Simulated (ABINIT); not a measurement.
**Quasiparticle gap of KI (Cmcm) in ABINIT**

Aim: the G0W0 gap of KI (Cmcm) on LDA, step by step.

Method: LDA and many-body steps on it, plane waves, in ABINIT 10.8.3.

### 1. Starting point

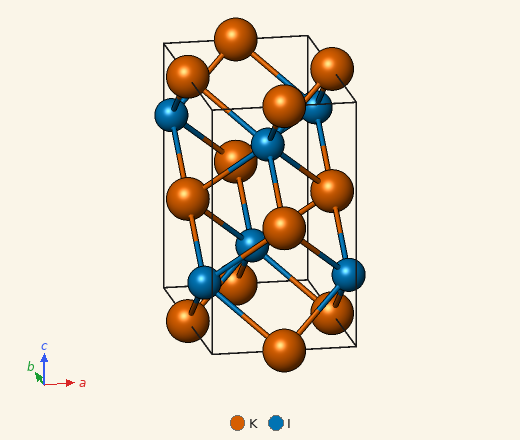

The starting structure, seen slightly off an axis (potassium orange, iodine blue). This picture shows the conventional cell, with its axes. Some periodic images of atoms are drawn too.

The cell and positions are those that the Materials Project relaxed with its own functionals (PBE, PBE+U or r2SCAN), kept fixed. This is not the form that KI usually takes at ambient conditions. Spin-orbit coupling is left out unless a step names it.

### 2. Ground state

This step: ABINIT 10.8.3; DFT, LDA, plane waves, norm-conserving pseudopotentials.

The ground-state density comes first.

run.abi

```
acell 3*1.0 Angstrom
rprim 
  2.512660000000 -4.255227000000 0.000000000000
  2.512660000000 4.255227000000 0.000000000000
  0.000000000000 0.000000000000 8.676589000000
ntypat 2
znucl 19 53
natom 4
typat 1 1 2 2
xred 
  0.500000000000 0.500000000000 0.500000000000
  0.500000000000 0.500000000000 0.000000000000
  0.840230000000 0.159770000000 0.250000000000
  0.159770000000 0.840230000000 0.750000000000
pp_dirpath "pseudos"
pseudos "K.upf, I.upf"
ecut 32
ngkpt 6 6 4
nshiftk 1
shiftk 0 0 0
kptopt 1
chksymbreak 0
nband 22
occopt 1
tolvrs 1e-10
nstep 60
prtwf 0
optforces 0
optstress 0
indata_prefix "in"
outdata_prefix "out"
tmpdata_prefix "tmp"
```

Launch:

```sh
$ OMP_NUM_THREADS=1 mpirun -n 4 abinit run.abi > log
```

Numbers of over 12 decimals in the logs are rounded to 6 here.

What it wrote:

```text
.Version 10.8.3 of ABINIT. v10.8.2 released Aug 2026.

 Symmetries : space group Cm c m (# 63); Bravais oC (1-face-center ortho.)
================================================================================
 Values of the parameters that define the memory need of the present run
     intxc =       0    ionmov =       0      iscf =       7    lmnmax =       6
     lnmax =       6     mgfft =      90  mpssoang =       3    mqgrid =    4176
     natom =       4  nloc_mem =       1    nspden =       1   nspinor =       1
    nsppol =       1      nsym =       8    n1xccc =    2501    ntypat =       2
    occopt =       1   xclevel =       1
-    mband =          22        mffmem =           1         mkmem =          10
       mpw =       10862          nfft =      207360          nkpt =          39
================================================================================
  Rough estimation (10% accuracy) of disk space for files :
================================================================================

--------------------------------------------------------------------------------
------------- Echo of variables that govern the present computation ------------
--------------------------------------------------------------------------------
 -outvars: echo values of preprocessed input variables --------
            acell      1.8897261259E+00  1.8897261259E+00  1.8897261259E+00 Bohr

      chksymbreak           0
             ecut      3.20000000E+01 Hartree
-          fftalg         312

              ixc       -1012
              kpt      0.00000000E+00  0.00000000E+00  0.00000000E+00
                       1.66666667E-01  0.00000000E+00  0.00000000E+00
                       3.33333333E-01  0.00000000E+00  0.00000000E+00
                       5.00000000E-01  0.00000000E+00  0.00000000E+00
                       1.66666667E-01  1.66666667E-01  0.00000000E+00
                       3.33333333E-01  1.66666667E-01  0.00000000E+00
                       5.00000000E-01  1.66666667E-01  0.00000000E+00
                      -3.33333333E-01  1.66666667E-01  0.00000000E+00
                      -1.66666667E-01  1.66666667E-01  0.00000000E+00
   [... 28 further rows ...]
                      -3.33333333E-01  3.33333333E-01  5.00000000E-01
                       5.00000000E-01  5.00000000E-01  5.00000000E-01
         kptrlatt        6    0    0      0    6    0      0    0    4
          kptrlen      5.60307785E+01
P           mkmem          10
            natom           4
            nband          22
            ngfft          48      48      90
             nkpt          39
            nstep          60
             nsym           8
           ntypat           2
              occ      2.000000  2.000000  2.000000  2.000000  2.000000  2.000000
                       2.000000  2.000000  2.000000  2.000000  2.000000  2.000000
                       2.000000  2.000000  2.000000  2.000000  0.000000  0.000000
                       0.000000  0.000000  0.000000  0.000000
        optforces           0
        optstress           0
            prtwf           0
            rprim      2.5126600000E+00 -4.2552270000E+00  0.0000000000E+00
[...]
spgroup          63

           tolvrs      1.00000000E-10

             xred      5.0000000000E-01  5.0000000000E-01  5.0000000000E-01
[...]
znucl       19.00000   53.00000

================================================================================

 chkinp: Checking input parameters for consistency.

================================================================================
== DATASET  1 ==================================================================
-   mpi_nproc: 4, omp_nthreads: 1 (-1 if OMP is not activated)

--- !DatasetInfo
iteration_state: {dtset: 1, }
dimensions: {natom: 4, nkpt: 39, mband: 22, nsppol: 1, nspinor: 1, nspden: 1, mpw: 10862, }
cutoff_energies: {ecut:  32.0, pawecutdg:  -1.0, }
electrons: {nelect:   3.20000000E+01, charge:   0.00000000E+00, occopt:   1.00000000E+00, tsmear:   1.00000000E-02, }

 Real(R)+Recip(G) space primitive vectors, cartesian coordinates (Bohr,Bohr^-1):
 R(1)=  4.7482392 -8.0412136  0.0000000  G(1)=  0.1053022 -0.0621797  0.0000000
 R(2)=  4.7482392  8.0412136  0.0000000  G(2)=  0.1053022  0.0621797  0.0000000
 R(3)=  0.0000000  0.0000000 16.3963769  G(3)=  0.0000000  0.0000000  0.0609891
 Unit cell volume ucvol=  1.2520800E+03 bohr^3
 Angles (23,13,12)=  9.00000000E+01  9.00000000E+01  1.18877328E+02 degrees

 getcut: wavevector=  0.0000  0.0000  0.0000  ngfft=  48  48  90
         ecut(hartree)=     32.000   => boxcut(ratio)=   2.01887

--- Pseudopotential description ------------------------------------------------
- K Generated using ONCVPSP code by D. R. Hamann
- 19.00000   9.00000  180309                  znucl, zion, pspdat
12 -1012 2 -1 2170                            pspcod,pspxc,lmax,lloc,mmax
     nproj     2     2     2
  pspatm : epsatm=    8.21740868
         --- l  ekb(1:nproj) -->
[...]
pspatm: atomic psp has been read  and splines computed

- I Generated using ONCVPSP code by D. R. Hamann
- 53.00000   7.00000  180309                  znucl, zion, pspdat
12 -1012 2 -1 1182                            pspcod,pspxc,lmax,lloc,mmax
     nproj     2     2     2
  pspatm : epsatm=   17.18700033
         --- l  ekb(1:nproj) -->
[...]
pspatm: atomic psp has been read  and splines computed

   1.62588218E+03                                ecore*ucvol(ha*bohr**3)
--------------------------------------------------------------------------------

_setup2: Arith. and geom. avg. npw (full set) are   10826.757   10826.745

================================================================================

--- !BeginCycle
iteration_state: {dtset: 1, }
solver: {iscf: 7, nstep: 60, nline: 4, wfoptalg: 0, }
tolerances: {tolvrs: 1.00E-10, }

     iter   Etot(hartree)      deltaE(h)  residm     vres2
 ETOT  1  -86.038185833928    -8.604E+01 5.062E-02 8.967E+01
 ETOT  2  -86.081097789943    -4.291E-02 2.921E-03 2.777E+00
 ETOT  3  -86.081316939375    -2.191E-04 2.367E-03 3.158E-01
 ETOT  4  -86.081327376967    -1.044E-05 1.357E-03 5.350E-02
 ETOT  5  -86.081329678393    -2.301E-06 8.152E-04 3.299E-03
 ETOT  6  -86.081329827994    -1.496E-07 4.132E-04 1.625E-04
 ETOT  7  -86.081329835972    -7.978E-09 2.830E-04 2.481E-06
 ETOT  8  -86.081329836370    -3.975E-10 2.464E-04 8.162E-08
 ETOT  9  -86.081329836376    -6.239E-12 1.484E-04 8.026E-09
 ETOT 10  -86.081329836379    -3.666E-12 1.222E-04 4.414E-10
 ETOT 11  -86.081329836377     2.615E-12 9.298E-05 6.737E-11

 At SCF step   11       vres2   =  6.74E-11 < tolvrs=  1.00E-10 =>converged.

--- !ResultsGS
iteration_state: {dtset: 1, }
comment   : Summary of ground state results
lattice_vectors:
- [  4.7482392,  -8.0412136,   0.0000000, ]
- [  4.7482392,   8.0412136,   0.0000000, ]
- [  0.0000000,   0.0000000,  16.3963769, ]
lattice_lengths: [   9.33846,    9.33846,   16.39638, ]
lattice_angles: [ 90.000,  90.000, 118.877, ] # degrees, (23, 13, 12)
lattice_volume:   1.2520800E+03
convergence: {deltae:  2.615E-12, res2:  6.737E-11, residm:  9.298E-05, diffor:  0.000E+00, }
etotal    :  -8.60813298E+01
entropy   :   0.00000000E+00
fermie    :  -8.63614128E-03
cartesian_stress_tensor: null
pressure_GPa: null
xred      :
- [  5.0000E-01,   5.0000E-01,   5.0000E-01,  K]
- [  5.0000E-01,   5.0000E-01,   0.0000E+00,  K]
- [  8.4023E-01,   1.5977E-01,   2.5000E-01,  I]
- [  1.5977E-01,   8.4023E-01,   7.5000E-01,  I]
cartesian_forces: null
force_length_stats: {min: null, max: null, mean: null, }

 Integrated electronic density in atomic spheres:
 ------------------------------------------------
 Atom  Sphere_radius  Integrated_density
[...]
4        2.00000          2.89484478
================================================================================

 ----iterations are completed or convergence reached----

 Mean square residual over all n,k,spin=   64.250E-08; max=  92.977E-06
 reduced coordinates (array xred) for    4 atoms
       0.500000000000      0.500000000000      0.500000000000
       0.500000000000      0.500000000000      0.000000000000
       0.840230000000      0.159770000000      0.250000000000
       0.159770000000      0.840230000000      0.750000000000
 rms dE/dt=  0.0000E+00; max dE/dt=  0.0000E+00; dE/dt below (all hartree)
    1       0.000000000000      0.000000000000      0.000000000000
    2       0.000000000000      0.000000000000      0.000000000000
    3       0.000000000000      0.000000000000      0.000000000000
    4       0.000000000000      0.000000000000      0.000000000000

 cartesian coordinates (angstrom) at end:
    1      2.512660    -0.000000     4.338294
    2      2.512660    -0.000000     0.000000
    3      2.512660    -2.895512     2.169147
    4      2.512660     2.895512     6.507442
 length scales=  1.889726125908  1.889726125908  1.889726125908 bohr
              =  1.000000000000  1.000000000000  1.000000000000 angstroms
 prteigrs : about to open file out_EIG
 Fermi (or HOMO) energy (hartree) =  -0.00864   Average Vxc (hartree)=  -0.27469
 Eigenvalues (hartree) for nkpt=  39  k points:
 kpt#   1, nband= 22, wtk=  0.00694, kpt=  0.0000  0.0000  0.0000 (reduced coord)
  -1.05345   -1.05329   -0.45947   -0.45359   -0.45352   -0.45318   -0.45307   -0.45273
  -0.39980   -0.39164   -0.05973   -0.02049   -0.01822   -0.01622   -0.01102   -0.00864
   0.11582    0.18162    0.19234    0.22678    0.23267    0.23756
 prteigrs : prtvol=0 or 1, do not print more k-points.

--- !EnergyTerms
iteration_state     : {dtset: 1, }
comment             : Components of total free energy in Hartree
kinetic             :  2.67975502328917E+01
hartree             :  1.97521095525120E+01
xc                  : -2.03822565092006E+01
Ewald energy        : -5.37655179196860E+01
psp_core            :  1.29854494970790E+00
local_psp           : -7.24035455671344E+01
non_local_psp       :  1.26217854245325E+01
total_energy        : -8.60813298363769E+01
total_energy_eV     : -2.34239231474534E+03
band_energy         : -1.16297274636242E+01

== END DATASET(S) ==============================================================
================================================================================

 -outvars: echo values of variables after computation  --------
           etotal     -8.6081329836E+01
            nband          22
             nkpt          39
          spgroup          63
 [... the other variables as echoed above ...]

 Calculation completed.
```

Elapsed: 72 s, on 4 MPI ranks of Arm Neoverse V2, shared host; peak memory 0.56 GiB.

Numbers from this step:

* total energy: -2342.3923 eV
* gap: 3.387 eV
* k of the valence top: 0, 0, 0
* k of the conduction bottom: 0, 0, 0
* least direct gap: 3.387 eV

The gap is direct, at Γ.

### 3. Empty states on the mesh, 3×3×1 mesh, 117 bands

The sums over transitions need many empty states on a uniform mesh; this step solves for them.

Changes to run.abi since step 2:

```diff
@@ -17,3 +17,3 @@
 ecut 32
-ngkpt 6 6 4
+ngkpt 3 3 1
 nshiftk 1
@@ -22,9 +22,10 @@
 chksymbreak 0
-nband 22
-occopt 1
-tolvrs 1e-10
+iscf -2
+irdden 1
+istwfk *1
+nband 117
+nbdbuf 10
+tolwfr 1e-09
 nstep 60
-prtwf 0
-optforces 0
-optstress 0
+prtvol 0
 indata_prefix "in"
```

What it wrote:

```text
.Version 10.8.3 of ABINIT. v10.8.2 released Aug 2026.

 Symmetries : space group Cm c m (# 63); Bravais oC (1-face-center ortho.)
[... echo of the input left out ...]
== DATASET  1 ==================================================================
-   mpi_nproc: 4, omp_nthreads: 1 (-1 if OMP is not activated)

--- !DatasetInfo
iteration_state: {dtset: 1, }
dimensions: {natom: 4, nkpt: 4, mband: 117, nsppol: 1, nspinor: 1, nspden: 1, mpw: 10852, }
cutoff_energies: {ecut:  32.0, pawecutdg:  -1.0, }
electrons: {nelect:   3.20000000E+01, charge:   0.00000000E+00, occopt:   1.00000000E+00, tsmear:   1.00000000E-02, }

 Real(R)+Recip(G) space primitive vectors, cartesian coordinates (Bohr,Bohr^-1):
 R(1)=  4.7482392 -8.0412136  0.0000000  G(1)=  0.1053022 -0.0621797  0.0000000
 R(2)=  4.7482392  8.0412136  0.0000000  G(2)=  0.1053022  0.0621797  0.0000000
 R(3)=  0.0000000  0.0000000 16.3963769  G(3)=  0.0000000  0.0000000  0.0609891
 Unit cell volume ucvol=  1.2520800E+03 bohr^3
 Angles (23,13,12)=  9.00000000E+01  9.00000000E+01  1.18877328E+02 degrees

 getcut: wavevector=  0.0000  0.0000  0.0000  ngfft=  48  48  90
         ecut(hartree)=     32.000   => boxcut(ratio)=   2.01887

--- Pseudopotential description ------------------------------------------------
- K Generated using ONCVPSP code by D. R. Hamann
- 19.00000   9.00000  180309                  znucl, zion, pspdat
12 -1012 2 -1 2170                            pspcod,pspxc,lmax,lloc,mmax
     nproj     2     2     2
  pspatm : epsatm=    8.21740868
         --- l  ekb(1:nproj) -->
             0   10.940065    0.829722
             1    4.437415    0.568178
             2   -3.386874   -1.066382
 pspatm: atomic psp has been read  and splines computed

- I Generated using ONCVPSP code by D. R. Hamann
- 53.00000   7.00000  180309                  znucl, zion, pspdat
12 -1012 2 -1 1182                            pspcod,pspxc,lmax,lloc,mmax
     nproj     2     2     2
  pspatm : epsatm=   17.18700033
         --- l  ekb(1:nproj) -->
[...]
pspatm: atomic psp has been read  and splines computed

--------------------------------------------------------------------------------

================================================================================
 prteigrs : about to open file out_EIG
 Non-SCF case, kpt    1 (  0.00000  0.00000  0.00000), residuals and eigenvalues=
  3.53E-10  2.84E-10  1.99E-10  6.46E-10  4.89E-10  6.33E-10  1.51E-10  3.00E-10
  6.36E-10  7.45E-10  3.13E-10  6.08E-10  2.17E-10  7.08E-10  9.24E-10  9.02E-11
  9.18E-10  6.03E-10  6.23E-10  8.14E-10  2.66E-10  3.19E-10  3.28E-10  2.34E-10
[...]
3.16E-08  1.81E-05  1.17E-04  1.11E-04  7.60E-04
 -1.0535E+00 -1.0533E+00 -4.5947E-01 -4.5359E-01 -4.5352E-01 -4.5318E-01
 -4.5307E-01 -4.5273E-01 -3.9980E-01 -3.9164E-01 -5.9727E-02 -2.0488E-02
 -1.8221E-02 -1.6224E-02 -1.1024E-02 -8.6362E-03  1.1582E-01  1.8162E-01
[...]
1.1345E+00  1.1427E+00  1.1472E+00  1.1614E+00  1.1815E+00  1.1981E+00
  1.2040E+00  1.2104E+00  1.2156E+00  1.2184E+00  1.2259E+00  1.2761E+00
[...]
prteigrs : prtvol=0 or 1, do not print more k-points.

--- !ResultsGS
iteration_state: {dtset: 1, }
comment   : Summary of ground state results
lattice_vectors:
- [  4.7482392,  -8.0412136,   0.0000000, ]
- [  4.7482392,   8.0412136,   0.0000000, ]
- [  0.0000000,   0.0000000,  16.3963769, ]
lattice_lengths: [   9.33846,    9.33846,   16.39638, ]
lattice_angles: [ 90.000,  90.000, 118.877, ] # degrees, (23, 13, 12)
lattice_volume:   1.2520800E+03
convergence: {deltae:  0.000E+00, res2:  0.000E+00, residm:  9.980E-10, diffor:  0.000E+00, }
etotal    :  -8.60813298E+01
entropy   :   0.00000000E+00
fermie    :  -8.63614128E-03
cartesian_stress_tensor: null
pressure_GPa: null
xred      :
- [  5.0000E-01,   5.0000E-01,   5.0000E-01,  K]
- [  5.0000E-01,   5.0000E-01,   0.0000E+00,  K]
- [  8.4023E-01,   1.5977E-01,   2.5000E-01,  I]
- [  1.5977E-01,   8.4023E-01,   7.5000E-01,  I]
cartesian_forces: null
force_length_stats: {min: null, max: null, mean: null, }

 Integrated electronic density in atomic spheres:
 ------------------------------------------------
 Atom  Sphere_radius  Integrated_density
[...]
================================================================================

 ----iterations are completed or convergence reached----

 Mean square residual over all n,k,spin=   52.831E-11; max=  99.804E-11
 reduced coordinates (array xred) for    4 atoms
[...]
0.840230000000      0.159770000000      0.250000000000
       0.159770000000      0.840230000000      0.750000000000

 cartesian coordinates (angstrom) at end:
    1      2.512660    -0.000000     4.338294
    2      2.512660    -0.000000     0.000000
    3      2.512660    -2.895512     2.169147
    4      2.512660     2.895512     6.507442
 length scales=  1.889726125908  1.889726125908  1.889726125908 bohr
              =  1.000000000000  1.000000000000  1.000000000000 angstroms
 prteigrs : about to open file out_EIG
 Eigenvalues (hartree) for nkpt=   4  k points:
 kpt#   1, nband=117, wtk=  0.11111, kpt=  0.0000  0.0000  0.0000 (reduced coord)
[...]
1.11282    1.11436    1.11461    1.12022    1.12884    1.13057    1.13447    1.14268
   1.14720    1.16138    1.18150    1.19806    1.20403    1.21037    1.21563    1.21837
   1.22591    1.27608    1.27638    1.28344    1.29293
 prteigrs : prtvol=0 or 1, do not print more k-points.

== END DATASET(S) ==============================================================
================================================================================

 -outvars: echo values of variables after computation  --------
            nband         117
             nkpt           4
          spgroup          63
 [... the other variables as echoed above ...]

 Calculation completed.
```

The job ended after 37 s (4 MPI ranks; peak memory 0.46 GiB; 2.5 min of CPU time).

Numbers from this step:

| Property | Result |
| --- | --- |
| gap | 3.387 eV |
| k of the valence top | 0, 0, 0 |
| k of the conduction bottom | 0, 0, 0 |
| least direct gap | 3.387 eV |
| k points computed | 4 |
| lowest point of the top converged band, above the valence top | 32.39 eV |

On this mesh the gap is 3.387 eV.

[end of part 1 of 2]

[Paths, hosts, dates, memory and timing lines, banners, echoed tables and standing remarks are left out of the program output.]

[Logs are printed without paths, hosts, clocks, repeated set-up lines and the standing remarks that a program may print on its own settings, such as how far it seeks lower states.]

[Runs of the session that timed out or met a known fault of the program may be left out.]

[Hosts, paths, dates, database ids (printed as entryN), source tags and the programs' standing remarks are cut or masked in the printed files.]

[G0W0 gaps are taken among the corrected bands and points alone; a level outside them can change the order at an edge.]

[Where the unnamed code stands beside ABINIT at settings called matched, ABINIT's density can come from a denser mesh and the files from another edition; pairs whose starting gaps differed by over 0.03 eV were left out, so agreement reads better than it is.]
